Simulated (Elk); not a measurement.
**Energy of Sn₃Te along an even scaling of the cell**

System: Sn₃Te (I4/mmm, 4 atoms in the cell).
Method: Kohn-Sham DFT of a periodic cell, PBEsol, APW+lo converged, no spin polarisation (Elk 11.2.3 (patched build)).

The 7 runs differ only in the geometry, by an even scaling of the cell at fixed fractional positions. The structure derives from a Materials Project entry.

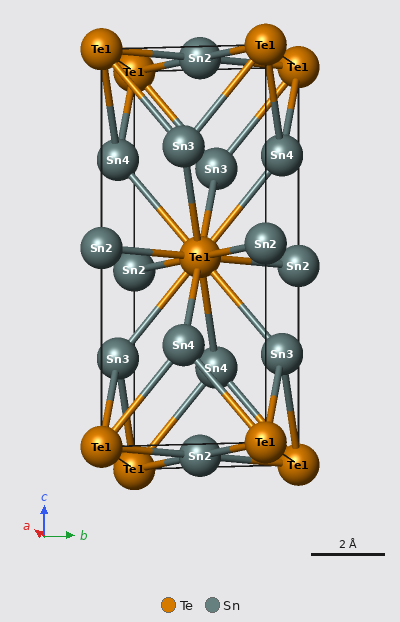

Figure 1. The structure of run 4 (ball-and-stick view of the cell 2 times as large as that of the calculation, set on its symmetry axes, seen at an oblique angle; atoms are numbered from 1 in the order of the input). An atom can appear more than once, as a periodic image.

**Input of run 4**
```
tasks
  0

xctype
  22

rgkmax
  10.0

gmaxvr
  20.0

lmaxapw
  10

lmaxo
  10

nrmtscf
  1.5

nxlo
  2

lorbcnd
  .true.

nempty
  8

epspot
  1e-06

epsengy
  1e-05

maxscl
  120

stype
  3

swidth
  0.001837466

tforce
  .true.

sppath
  './'

avec
  -4.34807839906 4.34807839906 10.42466282814
  4.34807839906 -4.34807839906 10.42466282814
  4.34807839906 4.34807839906 -10.42466282814

atoms
  2
  'Te.in'
  1
  0.0000000000 0.0000000000 0.0000000000   0.000 0.000 0.000
  'Sn.in'
  3
  0.5000000000 0.5000000000 0.0000000000   0.000 0.000 0.000
  0.2500000000 0.7500000000 0.5000000000   0.000 0.000 0.000
  0.7500000000 0.2500000000 0.5000000000   0.000 0.000 0.000

ngridk
  8 8 8
```

Command:
```bash
OMP_NUM_THREADS=4 elk
```

Run 6 differs from it as follows:
```diff
-  -4.34807839906 4.34807839906 10.42466282814
-  4.34807839906 -4.34807839906 10.42466282814
-  4.34807839906 4.34807839906 -10.42466282814
+  -4.40529651857 4.40529651857 10.56184517595
+  4.40529651857 -4.40529651857 10.56184517595
+  4.40529651857 4.40529651857 -10.56184517595
```

**Results, with one run withheld**

| run | volume per atom (Å³) | free energy per atom, from the lowest run given (meV) |
| --- | --- | --- |
| 1 | 27.453 | 0.00 |
| 2 | 28.037 | 2.83 |
| 3 | 28.621 | 9.27 |
| 4 | 29.205 | 18.89 |
| 5 | 29.789 | 31.34 |
| 6 | 30.373 | ? |
| 7 | 30.958 | 63.42 |

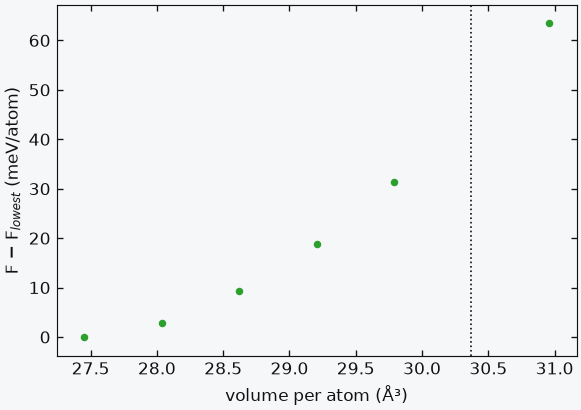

Figure 2. Free energy per atom of the runs given; the dotted line marks run 6.

Fit the runs given and predict run 6.

A cubic polynomial in V^(−2/3) (the Birch–Murnaghan form), fitted to the 6 runs given, misses them by under 0.01 meV per atom. With x = V^(−2/3) − 0.10601 Å⁻², it reads F = 14.698 − 6979.5 x + 8.1049e+05 x² + 3.0672e+06 x³ (meV per atom). At run 6 it gives 46.27 meV per atom, and the run itself gives 46.29. The fit has no minimum inside this range.

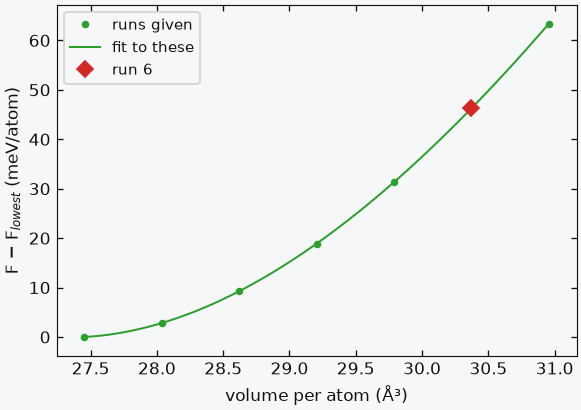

Figure 3. The fit and the withheld run.

**End of the output (run 6)**
```
[...]
 total charge                :    202.0000000
 error                       :   0.5928542133E-03

┌──────────────────────────────┐
│ Self-consistent loop stopped │
└──────────────────────────────┘

Warning : core states of species 1 leak from the muffin-tin :   0.3983488506E-03

Wrote STATE.OUT

Warning : forces can be off the total's slope at a low rgkmax or by a GGA

Forces :
 species :    1 (Te)
  atom :    1
   Hellmann-Feynman          :     0.00000000    0.00000000    0.00000000
   IBS                       :    -0.00000000    0.00000000    0.00000000
   total force               :    -0.00000000    0.00000000    0.00000000
   total magnitude           :     0.00000000
 species :    2 (Sn)
  atom :    1
   Hellmann-Feynman          :     0.00000000    0.00000000    0.00000000
   IBS                       :    -0.00000000    0.00000000   -0.00000000
   total force               :    -0.00000000    0.00000000    0.00000000
   total magnitude           :     0.00000000
  atom :    2
   Hellmann-Feynman          :    -0.00000000    0.00000000    0.00000000
   IBS                       :     0.00000000    0.00000000   -0.00000000
   total force               :     0.00000000    0.00000000    0.00000000
   total magnitude           :     0.00000000
  atom :    3
   Hellmann-Feynman          :     0.00000000    0.00000000    0.00000000
   IBS                       :    -0.00000000   -0.00000000   -0.00000000
   total force               :    -0.00000000    0.00000000    0.00000000
   total magnitude           :     0.00000000
```

The program warns: core states of species 1 leak from the muffin-tin; forces can be off the total's slope: 2 to 8 per cent in diamond at rgkmax 7 and under, 4e-4 Ha/bohr in iron by PBE: check them with a larger rgkmax.

Run times: 7 timed runs behind this (PBEsol equation of state; inputs of 4 atoms) took 11 to 15 min of wall time each (median 13 min), on 4 threads of Intel Xeon at 2.5 GHz (Skylake/Cascade Lake). The hosts were shared, so the times are rough.
